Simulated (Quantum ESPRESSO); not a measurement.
# Hf (Hafnium): functionals and potentials for phonons, part 4 of 4

Aim: how far do the phonons of Hf (Hafnium) hang on the functional and the potentials?

Quantum ESPRESSO 7.5; DFT LDA, scalar-relativistic, plane waves, PseudoDojo norm-conserving pseudopotentials.

So far. Step 10 (Zone-centre analysis, PBE, PseudoDojo NC): With PBE and PseudoDojo NC the highest optical mode lies at 99 cm⁻¹, -12.8 % from the first level, in a cell 9.5 % larger. Step 15 (Linear response at Γ, PBEsol, PseudoDojo NC): The acoustic modes at Γ come out as far as 3.5 cm⁻¹ from zero, where they should vanish, a small numerical error.

## (16) Modes with the sum rule, PBEsol, PseudoDojo NC (continued)

Level of this step: DFT PBEsol, scalar-relativistic, plane waves, PseudoDojo norm-conserving pseudopotentials (Quantum ESPRESSO).

Unit eigenvectors of the mass-weighted matrix after the sum rule; no LO-TO term. Modes at Γ:

| mode | frequency (cm⁻¹) | symmetry |
| --- | --- | --- |
| 1 | 0.0 | acoustic |
| 2 | 0.0 | acoustic |
| 3 | 0.0 | acoustic |
| 4 | 78.0 | E2g |
| 5 | 78.0 | E2g |
| 6 | 106.3 | B1g |

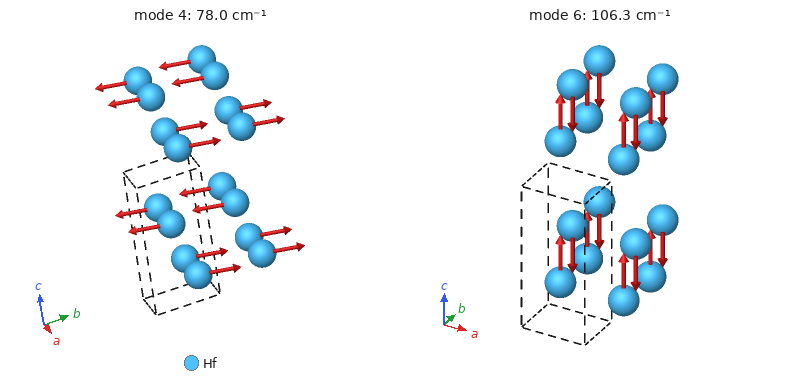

Displacement patterns of modes 4 and 6 at Γ; arrows are exaggerated. 2×2×2 cells are drawn.

With PBEsol and PseudoDojo NC the highest optical mode lies at 106 cm⁻¹, -6.7 % from the first level, in a cell 5.3 % larger.

## (17) Check by a frozen phonon, PBEsol, PseudoDojo NC

The atoms are moved along one mode, by 0.015 Å at most in any Cartesian component, and the restoring forces give its frequency without the response code: a check of the response kernel of this functional.

frozen.in

```
&CONTROL
  calculation = 'scf'
  prefix      = 'x'
  outdir      = './tmp'
  pseudo_dir  = './pseudo'
  tprnfor     = .true.
/
&SYSTEM
  ibrav       = 0
  nat         = 2
  ntyp        = 1
  ecutwfc     = 58.0
  occupations = 'smearing'
  smearing    = 'mv'
  degauss     = 0.02
/
&ELECTRONS
  conv_thr         = 1.0d-11
  mixing_beta      = 0.7
  electron_maxstep = 100
/
ATOMIC_SPECIES
 Hf    178.4900  Hf.upf
CELL_PARAMETERS angstrom
     3.162877987    0.000000000    0.000000000
    -1.581438993    2.739132685    0.000000000
     0.000000000    0.000000000    5.003253778
ATOMIC_POSITIONS crystal
 Hf     0.333333333   0.666666667   0.252998049
 Hf     0.666666667   0.333333333   0.747001951
K_POINTS automatic
 15 15 8 0 0 0
```

The run is started by

```bash
> OMP_NUM_THREADS=1 mpirun -n 4 pw.x -nk 4 -in frozen.in > frozen.out
```

The log of the run:

```text
[banners, grids, parts of the stress and lines that vanish by symmetry left out]
[banner, memory and clock lines left out]
Program PWSCF v.7.5

[...]
kinetic-energy cutoff     =      58.0000  Ry
     charge density cutoff     =     232.0000  Ry
     scf convergence threshold =      1.0E-11
[...]
Exchange-correlation= PBESOL
                           (   1   4  10   8   0   0   0)
[...]
12 Sym. Ops., with inversion, found
[...]
number of k points=   192  Marzari-Vanderbilt smearing, width (Ry)=  0.0200
[...]
End of self-consistent calculation
[...]
the Fermi energy is    14.9934 ev
!    total energy              =    -225.52647678 Ry
[...]
convergence has been achieved in  11 iterations
[...]
atom    1 type  1   force =     0.00000000    0.00000000   -0.00442212
     atom    2 type  1   force =     0.00000000    0.00000000    0.00442212
     Total force =     0.006254     Total SCF correction =     0.000012

     XML data file, charge density, pseudopotentials, collected wavefunctions
```

Elapsed: 38 s, on 4 MPI ranks of Intel Xeon at 2.70GHz, shared host.

Read from the output:

- frequency from the forces: 107.5 cm⁻¹
- frequency from linear response: 106.3 cm⁻¹

The forces give 107.5 cm⁻¹ against 106.3 cm⁻¹ from linear response after the sum rule.

## (18) Check by a frozen phonon, PBEsol, PseudoDojo NC

The atoms are moved along one mode, by 0.015 Å at most in any Cartesian component, and the restoring forces give its frequency without the response code: a check of the response kernel of this functional.

Edit frozen.in of step 17 so:

```diff
@@ -28,4 +28,4 @@
 ATOMIC_POSITIONS crystal
- Hf     0.333333333   0.666666667   0.252998049
- Hf     0.666666667   0.333333333   0.747001951
+ Hf     0.336071426   0.672142853   0.250000000
+ Hf     0.663928574   0.327857147   0.750000000
 K_POINTS automatic
```

The log of the run:

```text
[banners, grids, parts of the stress and lines that vanish by symmetry left out]
[banner, memory and clock lines left out]
Program PWSCF v.7.5

[...]
kinetic-energy cutoff     =      58.0000  Ry
     charge density cutoff     =     232.0000  Ry
     scf convergence threshold =      1.0E-11
[...]
Exchange-correlation= PBESOL
                           (   1   4  10   8   0   0   0)
[...]
8 Sym. Ops., with inversion, found ( 4 have fractional translation)
[...]
number of k points=   320  Marzari-Vanderbilt smearing, width (Ry)=  0.0200
[...]
c_bands:  1 eigenvalues not converged
[...]
End of self-consistent calculation
[...]
the Fermi energy is    14.9921 ev
!    total energy              =    -225.52653401 Ry
[...]
convergence has been achieved in   8 iterations
[...]
atom    1 type  1   force =    -0.00000000   -0.00236700    0.00000000
     atom    2 type  1   force =     0.00000000    0.00236700    0.00000000
     Total force =     0.003347     Total SCF correction =     0.000000

     XML data file, charge density, pseudopotentials, collected wavefunctions
```

It took 58 s on 4 MPI ranks; 3.8 min of CPU time.

Numbers from this step:

- frequency from the forces: 78.6 cm⁻¹
- frequency from linear response: 78 cm⁻¹

The forces give 78.6 cm⁻¹ against 78.0 cm⁻¹ from linear response after the sum rule.

## (19) All levels side by side

Crystal sum rule. Levels:

| functional | potentials | ecutwfc (Ry) | k mesh | volume (Å³/atom) | pressure (GPa) | gap (eV) | optical mode 1 (cm⁻¹) | optical mode 2 (cm⁻¹) | optical mode 3 (cm⁻¹) | mean ε∞ | CPU time (s) |
| --- | --- | --- | --- | --- | --- | --- | --- | --- | --- | --- | --- |
| LDA | PseudoDojo norm-conserving | 58 | 15x15x8 | 20.58 | -0.01 | 0 | 72.12 | 72.12 | 113.9 | – | 1780 |
| PBE | PseudoDojo norm-conserving | 58 | 15x15x8 | 22.53 | 0 | 0 | 80.95 | 80.95 | 99.3 | – | 1970 |
| PBEsol | PseudoDojo norm-conserving | 58 | 15x15x8 | 21.67 | 0 | 0 | 78.04 | 78.04 | 106.3 | – | 1612 |

## (20) Outcome

```yaml
space_group_after_relaxation: P6_3/mmc
volume_per_atom: 20.6 Å³
highest_optical_zone_centre_mode_no_lo_to_term: 113.9 cm⁻¹
lowest_optical_zone_centre_mode: 72.1 cm⁻¹
imaginary_optical_modes_at_the_zone_centre_first_level_no_q_mesh_in_this_session: none
highest_listed_optical_mode_lda_with_pseudodojo_nc: 113.9 cm⁻¹
highest_listed_optical_mode_pbe_with_pseudodojo_nc: 99.3 cm⁻¹
highest_listed_optical_mode_pbesol_with_pseudodojo_nc: 106.3 cm⁻¹
```

Counted from their means, the levels span 9.0 % in volume and 13.7 % in the highest listed mode. Levels with a larger cell give a softer mode. At the LDA level the optical modes of Hf (Hafnium) at the zone centre run from 72 to 114 cm⁻¹. These are harmonic frequencies at zero temperature: anharmonic shifts and linewidths and thermal expansion are left out. Spin-orbit coupling is left out, which can matter for the heavy elements here. In a metal the frequencies hang on the k mesh and the smearing, most of all near Kohn anomalies.

[Host names and launcher messages were left out of these logs when they were recorded.]

[Logs are printed without paths, hosts, clocks, repeated set-up lines and the standing remarks that a program may print on its own settings, such as how far it seeks lower states.]

[Hosts, paths, dates, database ids (printed as entryN), source tags and the programs' standing remarks are cut or masked in the printed files.]
